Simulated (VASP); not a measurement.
# A VASP study of EuCd2Sb2 (r2SCAN + rVV10 + U): structure first, properties next, part 2 of 12

Aim: relax EuCd2Sb2 with r2SCAN + rVV10 + U, compute its properties on that cell and hold them against experiment. The start is a computed cell from the Materials Project.

VASP 6.6.1, plane waves and PAW; the level of theory is named at each step.

So far: Starting point; Full relaxation (r2SCAN + rVV10 + U).

### Step 2. Full relaxation (r2SCAN + rVV10 + U) (continued)

Level of this step: r2SCAN with rVV10, DFT+U (Eu f 6 eV), spin-polarised from a ferromagnetic start (one magnetic atom a cell); plane waves and PAW (Eu, Cd, Sb) (VASP).

From OUTCAR (step 2):

```text
ion  position               nearest neighbor table
   1  0.000  0.000  0.000-   4 3.33   5 3.33   5 3.33   4 3.33   4 3.33   5 3.33
   2  0.667  0.333  0.365-   5 2.89   5 2.89   5 2.89   4 3.00   3 3.44   3 3.44   3 3.44
   3  0.333  0.667  0.635-   4 2.89   4 2.89   4 2.89   5 3.00   2 3.44   2 3.44   2 3.44
   4  0.667  0.333  0.754-   3 2.89   3 2.89   3 2.89   2 3.00   1 3.33   1 3.33   1 3.33
   5  0.333  0.667  0.246-   2 2.89   2 2.89   2 2.89   3 3.00   1 3.33   1 3.33   1 3.33

  LATTYP: Found a hexagonal cell.
 ALAT       =     4.7439215846
 C/A-ratio  =     1.6240821086

 Subroutine GETGRP returns: Found 12 space group operations
 (whereof 12 operations were pure point group operations)

The static configuration has the point symmetry D_3d.

 Found     17 irreducible k-points:

   k-points           NKPTS =     17   k-points in BZ     NKDIM =     17   number of bands    NBANDS=     34

   dimension x,y,z NGX =    36 NGY =   36 NGZ =   54
   dimension x,y,z NGXF=    72 NGYF=   72 NGZF=  108

   ENCUT  =  450.0 eV  33.07 Ry    5.75 a.u.   8.21  8.21 13.33*2*pi/ulx,y,z

   NELECT =      51.0000    total number of electrons

 k-points in reciprocal lattice and weights: Automatic mesh
   0.00000000  0.00000000  0.00000000       0.009
   0.16666667  0.00000000  0.00000000       0.056
   0.33333333  0.00000000  0.00000000       0.056
   0.50000000  0.00000000  0.00000000       0.028
   0.16666667  0.16666667  0.00000000       0.056
   0.33333333  0.16666667  0.00000000       0.111
   0.33333333  0.33333333  0.00000000       0.019
   0.00000000  0.00000000  0.33333333       0.019
   0.16666667  0.00000000  0.33333333       0.056
[...]
-0.16666667  0.50000000  0.33333333       0.111
   0.33333333  0.33333333  0.33333333       0.037

atom =   1  type =  1  l = 3

 onsite density matrix

spin component  1

  0.9783  0.0000 -0.0000 -0.0011  0.0000  0.0000 -0.0000
  0.0000  0.9784 -0.0000  0.0000  0.0012 -0.0000 -0.0000
 -0.0000 -0.0000  0.9787 -0.0000 -0.0000  0.0012 -0.0000
 -0.0011  0.0000 -0.0000  0.9797 -0.0000 -0.0000 -0.0000
  0.0000  0.0012 -0.0000 -0.0000  0.9787  0.0000 -0.0000
  0.0000 -0.0000  0.0012 -0.0000  0.0000  0.9784 -0.0000
 -0.0000 -0.0000 -0.0000 -0.0000 -0.0000 -0.0000  0.9800

spin component  2

  0.0008 -0.0000 -0.0000  0.0007 -0.0000 -0.0000 -0.0000
 -0.0000  0.0013 -0.0000 -0.0000 -0.0002 -0.0000  0.0000
 -0.0000 -0.0000  0.0005 -0.0000 -0.0000 -0.0002  0.0000
  0.0007 -0.0000 -0.0000  0.0006 -0.0000 -0.0000  0.0000
 -0.0000 -0.0002 -0.0000 -0.0000  0.0005  0.0000 -0.0000
 -0.0000 -0.0000 -0.0002 -0.0000  0.0000  0.0013  0.0000
 -0.0000  0.0000  0.0000  0.0000 -0.0000  0.0000  0.0004

 occupancies and eigenvectors

  o =  0.0001  v =  0.0000  0.0000  0.0000  0.0000  0.0000  0.0000  0.0000 -0.6566 -0.0000 -0.0000  0.7543 -0.0000  0.0000 -0.0000      0.0000  0.0000  0.0000  0.0000  0.0000  0.0000  0.0000  0.0000  0.0000  0.0000  0.0000  0.0000  0.0000  0.0000
  o =  0.0004  v =  0.0000  0.0000  0.0000  0.0000  0.0000  0.0000  0.0000  0.0000 -0.0000  0.0000 -0.0000 -0.0000  0.0000 -1.0000      0.0000  0.0000  0.0000  0.0000  0.0000  0.0000  0.0000  0.0000  0.0000  0.0000  0.0000  0.0000  0.0000  0.0000
  o =  0.0005  v =  0.0000  0.0000  0.0000  0.0000  0.0000  0.0000  0.0000  0.0000  0.0000  0.9674  0.0000  0.0000  0.2534  0.0000      0.0000  0.0000  0.0000  0.0000  0.0000  0.0000  0.0000  0.0000  0.0000  0.0000  0.0000  0.0000  0.0000  0.0000
  o =  0.0005  v =  0.0000  0.0000  0.0000  0.0000  0.0000  0.0000  0.0000 -0.0000  0.2534 -0.0000  0.0000  0.9674 -0.0000 -0.0000      0.0000  0.0000  0.0000  0.0000  0.0000  0.0000  0.0000  0.0000  0.0000  0.0000  0.0000  0.0000  0.0000  0.0000
  o =  0.0014  v =  0.0000  0.0000  0.0000  0.0000  0.0000  0.0000  0.0000  0.7543  0.0000 -0.0000  0.6566 -0.0000  0.0000  0.0000      0.0000  0.0000  0.0000  0.0000  0.0000  0.0000  0.0000  0.0000  0.0000  0.0000  0.0000  0.0000  0.0000  0.0000
  o =  0.0014  v =  0.0000  0.0000  0.0000  0.0000  0.0000  0.0000  0.0000  0.0000 -0.0001  0.2534  0.0000  0.0000 -0.9674  0.0000      0.0000  0.0000  0.0000  0.0000  0.0000  0.0000  0.0000  0.0000  0.0000  0.0000  0.0000  0.0000  0.0000  0.0000
  o =  0.0014  v =  0.0000  0.0000  0.0000  0.0000  0.0000  0.0000  0.0000 -0.0000 -0.9674 -0.0000 -0.0000  0.2534  0.0001 -0.0000      0.0000  0.0000  0.0000  0.0000  0.0000  0.0000  0.0000  0.0000  0.0000  0.0000  0.0000  0.0000  0.0000  0.0000
  o =  0.9773  v =  0.0000  0.0000  0.6751 -0.0000 -0.0000 -0.7377 -0.0000  0.0000  0.0000  0.0000  0.0000  0.0000  0.0000  0.0000      0.0000  0.0000  0.0000  0.0000  0.0000  0.0000  0.0000  0.0000  0.0000  0.0000  0.0000  0.0000  0.0000  0.0000
  o =  0.9773  v = -0.0000  0.7377 -0.0000  0.0000 -0.6751  0.0000 -0.0000  0.0000  0.0000  0.0000  0.0000  0.0000  0.0000  0.0000      0.0000  0.0000  0.0000  0.0000  0.0000  0.0000  0.0000  0.0000  0.0000  0.0000  0.0000  0.0000  0.0000  0.0000
  o =  0.9777  v =  0.8828  0.0000  0.0000  0.4697 -0.0000  0.0000  0.0000  0.0000  0.0000  0.0000  0.0000  0.0000  0.0000  0.0000      0.0000  0.0000  0.0000  0.0000  0.0000  0.0000  0.0000  0.0000  0.0000  0.0000  0.0000  0.0000  0.0000  0.0000
  o =  0.9798  v =  0.0000 -0.0000 -0.7377 -0.0000 -0.0000 -0.6751 -0.0000  0.0000  0.0000  0.0000  0.0000  0.0000  0.0000  0.0000      0.0000  0.0000  0.0000  0.0000  0.0000  0.0000  0.0000  0.0000  0.0000  0.0000  0.0000  0.0000  0.0000  0.0000
  o =  0.9798  v =  0.0000  0.6751 -0.0000 -0.0000  0.7377 -0.0000  0.0000  0.0000  0.0000  0.0000  0.0000  0.0000  0.0000  0.0000      0.0000  0.0000  0.0000  0.0000  0.0000  0.0000  0.0000  0.0000  0.0000  0.0000  0.0000  0.0000  0.0000  0.0000
  o =  0.9800  v = -0.0000 -0.0000 -0.0000  0.0000 -0.0000 -0.0000  1.0000  0.0000  0.0000  0.0000  0.0000  0.0000  0.0000  0.0000      0.0000  0.0000  0.0000  0.0000  0.0000  0.0000  0.0000  0.0000  0.0000  0.0000  0.0000  0.0000  0.0000  0.0000
  o =  0.9803  v = -0.4697  0.0000 -0.0000  0.8828  0.0000 -0.0000 -0.0000  0.0000  0.0000  0.0000  0.0000  0.0000  0.0000  0.0000      0.0000  0.0000  0.0000  0.0000  0.0000  0.0000  0.0000  0.0000  0.0000  0.0000  0.0000  0.0000  0.0000  0.0000

 average (electrostatic) potential at core
       1 -43.5201       2 -43.7738       3 -43.7738       4 -93.2554       5 -93.2554

 E-fermi :   4.1003

 spin component 1
 k-point     1 :       0.0000    0.0000    0.0000
  band No.  band energies     occupation
    ...
     25       2.3524      1.00000
     26       2.3524      1.00000
     27       3.9242      1.00787
     28       4.0036      0.86102
     29       4.0036      0.86102
     30       4.2994     -0.02462
     31       4.8939     -0.00000
     32       5.6925     -0.00000
     33       5.9741     -0.00000
     34       5.9741     -0.00000

 k-point     2 :       0.1667    0.0000    0.0000
  band No.  band energies     occupation
    ...
     25       2.2405      1.00000
     26       2.3724      1.00000
     27       2.5489      1.00000
     28       3.4051      1.00001
     29       3.4895      1.00007
     30       5.0494     -0.00000
     31       5.4315     -0.00000
     32       6.1065     -0.00000
     33       6.7234     -0.00000
     34       6.7457     -0.00000

 k-point     3 :       0.3333    0.0000    0.0000
  band No.  band energies     occupation
    ...
     25       2.2405      1.00000
     26       2.2600      1.00000
     27       2.3614      1.00000
     28       2.5454      1.00000
     29       2.6893      1.00000
     30       4.6498     -0.00036
     31       6.0142     -0.00000
     32       6.6615     -0.00000
     33       7.1041     -0.00000
     34       7.2574     -0.00000

 k-point     4 :       0.5000    0.0000    0.0000
  band No.  band energies     occupation
    ...
     25       2.2367      1.00000
     26       2.2457      1.00000
     27       2.2881      1.00000
     28       2.3218      1.00000
     29       2.4023      1.00000
     30       4.3532     -0.03523
     31       6.2552     -0.00000
     32       6.3522     -0.00000
     33       7.8088     -0.00000
     34       7.8342     -0.00000

 k-point     5 :       0.1667    0.1667    0.0000
  band No.  band energies     occupation
    ...
     25       2.2433      1.00000
     26       2.2821      1.00000
     27       2.3154      1.00000
     28       2.4586      1.00000
     29       3.1417      1.00000
     30       5.3865     -0.00000
     31       6.1199     -0.00000
     32       6.3677     -0.00000
     33       6.8125     -0.00000
     34       6.9913     -0.00000

 k-point     6 :       0.3333    0.1667    0.0000
  band No.  band energies     occupation
    ...
     25       2.2352      1.00000
     26       2.2451      1.00000
     27       2.2573      1.00000
     28       2.2772      1.00000
     29       2.4373      1.00000
     30       5.5947     -0.00000
     31       6.1997     -0.00000
     32       6.4000     -0.00000
     33       7.0180     -0.00000
     34       7.5537     -0.00000

  Total       -0.0346816     -0.0346816     -0.0213509     -0.0000000      0.0000000      0.0000000
  in kB       -0.3730439     -0.3730439     -0.2296553     -0.0000000      0.0000000      0.0000000
  external PRESSURE =      -0.3252477 kB  Pullay stress =       0.0000000 kB

  energy-cutoff  :      450.00
  volume of cell :      148.95
      direct lattice vectors                 reciprocal lattice vectors
     4.719214727 -0.000000000 -0.000000000     0.211899661  0.122340326  0.000000000
    -2.359607363  4.086959839  0.000000000     0.000000000  0.244680652  0.000000000
    -0.000000000 -0.000000000  7.722882626    -0.000000000 -0.000000000  0.129485329

 POSITION                                       TOTAL-FORCE (eV/Angst)
 -----------------------------------------------------------------------------------
      4.71921     -0.00000      0.00000        -0.000000      0.000000      0.000000
      2.35961      1.36232      2.83469         0.000000     -0.000000      0.003258
     -0.00000      2.72464      4.88819        -0.000000      0.000000     -0.003258
      2.35961      1.36232      5.81655         0.000000     -0.000000      0.006393
     -0.00000      2.72464      1.90634        -0.000000      0.000000     -0.006393
 -----------------------------------------------------------------------------------
    total drift:                                0.000000      0.000000     -0.000000

  FREE ENERGIE OF THE ION-ELECTRON SYSTEM (eV)
  ---------------------------------------------------
  free  energy   TOTEN  =      -132.1963863844 eV

  energy  without entropy=     -132.1968127407  energy(sigma->0) =     -132.19652850

 reached required accuracy - stopping structural energy minimisation

 total charge
# of ion       s       p       d       f       tot
--------------------------------------------------
    1        2.036   5.812   0.230   6.850  14.928
    2        0.461   0.311   9.525   0.000  10.296
    3        0.461   0.311   9.525   0.000  10.296
    4        1.099   1.400   0.015   0.000   2.514
    5        1.099   1.400   0.015   0.000   2.514
--------------------------------------------------
tot          5.155   9.233  19.309   6.850  40.548

 magnetization (x)
# of ion       s       p       d       f       tot
--------------------------------------------------
    1       -0.025  -0.195   0.048   6.840   6.668
    2       -0.003  -0.005  -0.001   0.000  -0.009
    3       -0.003  -0.005  -0.001   0.000  -0.009
    4       -0.006  -0.021   0.001   0.000  -0.026
    5       -0.006  -0.021   0.001   0.000  -0.026
--------------------------------------------------
tot         -0.042  -0.247   0.049   6.840   6.599

[... 6 further parts left out ...]
```

CONTCAR:

```
EuCd2Sb2
   1.00000000000000
     4.7192147266591489   -0.0000000000000000   -0.0000000000000000
    -2.3596073633295744    4.0869598391759165    0.0000000000000000
    -0.0000000000000000   -0.0000000000000000    7.7228826257297829
  Eu              Cd              Sb
     1     2     2
Direct
     1.0000000000000000    0.0000000000000000    0.0000000000000000
     0.6666666699999979    0.3333333300000021    0.3670511779759885
     0.3333333300000021    0.6666666699999979    0.6329488220240117
     0.6666666699999979    0.3333333300000021    0.7531574758358213
     0.3333333300000021    0.6666666699999979    0.2468425241641788
```

The cell holds one magnetic atom, so no antiferromagnetic order fits into it. Experiment finds antiferromagnetic order in this phase (below 7.4 K, arxiv:1806.00559), so this ferromagnetic run describes another state. The gap is read on the k-mesh alone, so it is an upper bound where the band edges lie off the mesh. The gap is under twice the smearing width, so the edge states are partly filled and the run can't tell a small gap from a semimetal. The PAW data sets were made with PBE, which is usual practice but a small mismatch for other functionals. Methfessel-Paxton smearing is not meant for a cell with a gap. The run keeps the 12 symmetry operations of its start, so it cannot find a distortion of lower symmetry.

Relaxation path:

```tsv
step	energy less that of the first step (eV)	largest force (eV/Å)	pressure (GPa)	volume (Å³)
1	0.0000	0.0735	-0.51	150.16
2	-0.0028	0.0297	0.19	148.11
3	-0.0030	0.0305	0.05	148.53
4	-0.0030	0.0302	0.11	148.57
5	-0.0022	0.0509	-0.22	149.36
6	-0.0030	0.0321	-0.03	148.72
7	-0.0030	0.0298	-0.12	148.64
8	-0.0030	0.0296	-0.10	148.60
9	-0.0032	0.0294	0.05	148.54
10	-0.0034	0.0286	0.10	148.46
11	-0.0034	0.0266	0.19	148.29
12	-0.0034	0.0278	0.12	148.38
13	-0.0036	0.0252	0.09	148.52
14	-0.0038	0.0179	-0.04	148.97
15	-0.0038	0.0145	-0.09	148.94
16	-0.0039	0.0140	-0.12	148.88
17	-0.0035	0.0483	0.05	148.74
18	-0.0038	0.0179	0.02	148.86
19	-0.0038	0.0147	0.03	148.87
20	-0.0039	0.0137	0.02	148.87
21	-0.0039	0.0064	-0.03	148.95
```

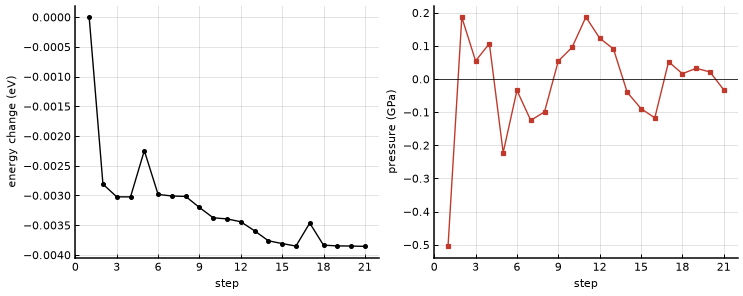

Energy and pressure along the relaxation.

```tsv
conventional cell, symmetrised	before	after	change
a (Å)	4.744	4.719	-0.5 %
b (Å)	4.744	4.719	-0.5 %
c (Å)	7.705	7.723	+0.2 %
volume (Å³/atom)	30.03	29.79	-0.8 %
```

The atoms that moved most (Å, as changes of fractional coordinates times the final cell):

```tsv
atom	dx	dy	dz	length
Cd2	0.000	0.000	0.013	0.013
Cd3	0.000	0.000	-0.013	0.013
Sb5	0.000	0.000	0.010	0.010
Sb4	0.000	0.000	-0.010	0.010
```

Final coordinates:

```
Eu Cd Sb
1.0
     4.71921    0.00000    0.00000
    -2.35961    4.08696    0.00000
     0.00000    0.00000    7.72288
Eu Cd Sb
1 2 2
Direct
  0.00000 0.00000 0.00000
  0.66667 0.33333 0.36705
  0.33333 0.66667 0.63295
  0.66667 0.33333 0.75316
  0.33333 0.66667 0.24684
```

This step gave:

- electrons: 51
- bands: 34
- irreducible k-points: 17
- symmetry operations: 12
- free energy (TOTEN): -132.1964 eV
- energy at zero smearing: -132.1965 eV
- Fermi energy: 4.100 eV
- pressure: -0.03252 GPa
- moment of the cell, from the last line of the log: 6.997 μB
- metallic: no
- valence top at k: 0, 0, 0
- conduction bottom at k: 0, 0, 0.3333
- least direct gap at k: 0, 0, 0
- SCF cycles over all ionic steps: 180
- gap on the k-mesh: 0.2021 eV
- least direct gap on the k-mesh: 0.2958 eV

Spin moment in the PAW sphere by atom:

```tsv
atom	spin moment in the PAW sphere (μB)
Eu1	6.67
Cd2	-0.01
Cd3	-0.01
Sb4	-0.03
Sb5	-0.03
```

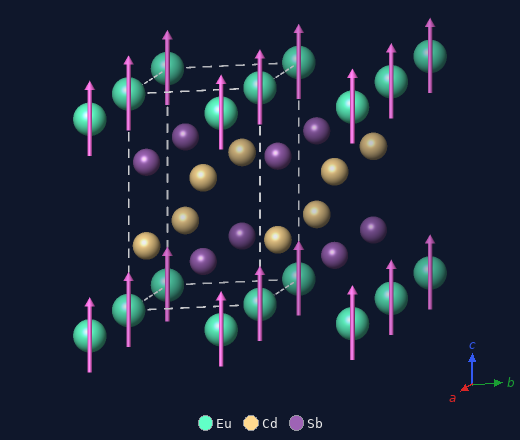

Spin moment in the PAW sphere as arrows, the longest 6.67 μB. Up and down stand for the sign. Arrows give size and sign along the axis of quantisation, drawn up and down the page. 2×2×1 cells are drawn. Some periodic images of atoms are drawn too.

It ends with a largest force of 0.006 eV/Å and a pressure of -0.03 GPa.

Wall times in the study that this comes from, which may hold more runs than are used here (VASP, EuCd2Sb2, 5 atoms, cutoff 450 eV), all on 4 MPI ranks of Intel Xeon 6975P-C (Granite Rapids), shared host:

| run | level | k-mesh | runs | wall time |
| --- | --- | --- | --- | --- |
| cell relaxation | r2SCAN+U+rVV10, spin-polarised | 6×6×3 | 1 | 35 min |
| SCF | r2SCAN+U+rVV10, spin-polarised | 6×6×3 | 8 | 1.8 to 2.9 min each |
| SCF and bands | r2SCAN+U+rVV10, spin-polarised | 6×6×3 | 1 | 13 min |
| SCF and DOS | r2SCAN+U+rVV10, spin-polarised | 8×8×5 | 1 | 5 min |
| SCF and bands | r2SCAN+U+rVV10, spin-orbit | 5×5×3 | 1 | 58 min |
| SCF and field gradients | r2SCAN+U+rVV10, spin-polarised | 6×6×3 | 1 | 3.5 min |

(Part 2 of 12 ends here.)

[Lines on the potential files, build, host, timing and source positions are cut from VASP's logs without a mark.]

[Logs are printed without paths, hosts, clocks, repeated set-up lines and the standing remarks that a program may print on its own settings, such as how far it seeks lower states.]

[Hosts, paths, dates, database ids (printed as entryN), source tags and the programs' standing remarks are cut or masked in the printed files.]

[A measured line is paired with the nearest computed mode of its activity, which favours agreement.]

[In band tables of VASP the shares of atoms and orbitals are scaled to a sum of 1 inside the atoms' spheres.]
